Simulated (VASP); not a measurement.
# HfC: electronic free energy of the static lattice less the lowest against volume, fitted and tested on a withheld row

The database entry behind the starting cell differs from later determinations by our own check (about 0.2 % long), so it need not match the best structure at ambient conditions.

System: HfC, 1 Hf and 1 C in the cell, space group Fm-3m. From the study “A VASP study of HfC (PBEsol): structure first, properties next”.

Method: PBEsol; plane waves and PAW (Hf_pv, C) (VASP 6.6.1). Settings shared by all rows: PAW datasets (Hf_pv, C), PAW release PBE 64, 8×8×8 k-mesh, ENCUT 520 eV, ISMEAR 0, SIGMA 0.05 eV. Spin-orbit coupling is left out, and with elements this heavy it would split and shift bands near the Fermi level. The k-sampling is coarse for a metal, so the Fermi level, pressures and the shape of the cell carry errors. No search among competing phases was made, and a listed structure need not be the one stable at ambient conditions. All values are for a static lattice at zero temperature.

Each row is one run; the cell is scaled evenly and the fractional positions agree within 0.0002.

The table, with one value held back:

```csv
volume (Å³/atom),electronic free energy of the static lattice less the lowest (meV/atom)
11.47,39.37
11.714,17.07
11.958,?
12.202,0.00
12.447,3.48
12.691,13.96
12.935,30.80
```

Fit the rows given and predict the electronic free energy of the static lattice less the lowest at volume = 11.958 Å³/atom.

**Law.** Energy against volume follows the Birch–Murnaghan form, which is a polynomial in the Eulerian strain: third order, a cubic in t = (V/12.202)^(−2/3) − 1. In symbols, E = c0 + c1 t + c2 t² + c3 t³, with electronic free energy of the static lattice less the lowest in meV/atom.

**Fit.** Least squares on 6 rows gives c0 = -0.013006, c1 = 20.5144, c2 = 21717.4 and c3 = 168.167.

```csv
volume (Å³/atom),t,computed,fit,computed − fit
11.47,0.042106,39.37,39.366,0.004
11.714,0.027584,17.07,17.080,-0.010
12.202,0,0.00,-0.013,0.013
12.447,-0.013166,3.48,3.481,-0.001
12.691,-0.025855,13.96,13.972,-0.012
12.935,-0.038145,30.80,30.794,0.006
```

The slope vanishes at t = -4.72e-4, so the minimum lies at V = 12.202 × (1 + t)^(−3/2) = 12.21 Å³/atom. There B = V d²E/dV² = (4/9)(1 + t)² (d²E/dt²) / V = 253 GPa.

**Prediction.** At volume = 11.958 Å³/atom, t = 0.013557, so the law predicts 4.257 meV/atom. The computed value is 4.25 meV/atom, within one unit of its last digit of the prediction. The row lies between fitted rows, so this is an interpolation. The miss is of the size of the rounding of the printed values.

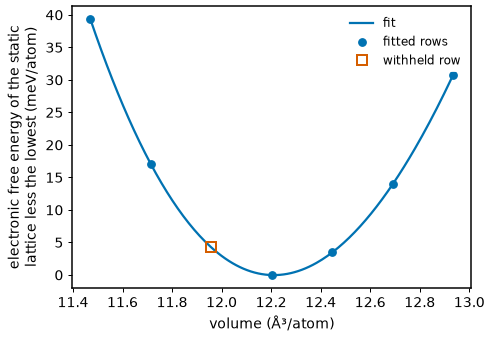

The rows, the fitted law and the withheld row.

Measured cost of this study's runs, whether or not they are used above (VASP, SCF, PBEsol, HfC, 2 atoms, k-mesh 8×8×8, cutoff 520 eV): 5 runs, 5.2 to 7.4 s each, on 2 MPI ranks of AMD EPYC 7R43 (Zen 3), shared host.

[Lines on the potential files, build, host, timing and source positions are cut from VASP's logs without a mark.]

[Logs are printed without paths, hosts, clocks, repeated set-up lines and the standing remarks that a program may print on its own settings, such as how far it seeks lower states.]

[Hosts, paths, dates, database ids (printed as entryN), source tags and the programs' standing remarks are cut or masked in the printed files.]

[A measured line is paired with the nearest computed mode of its activity, which favours agreement.]

[In band tables of VASP the shares of atoms and orbitals are scaled to a sum of 1 inside the atoms' spheres.]
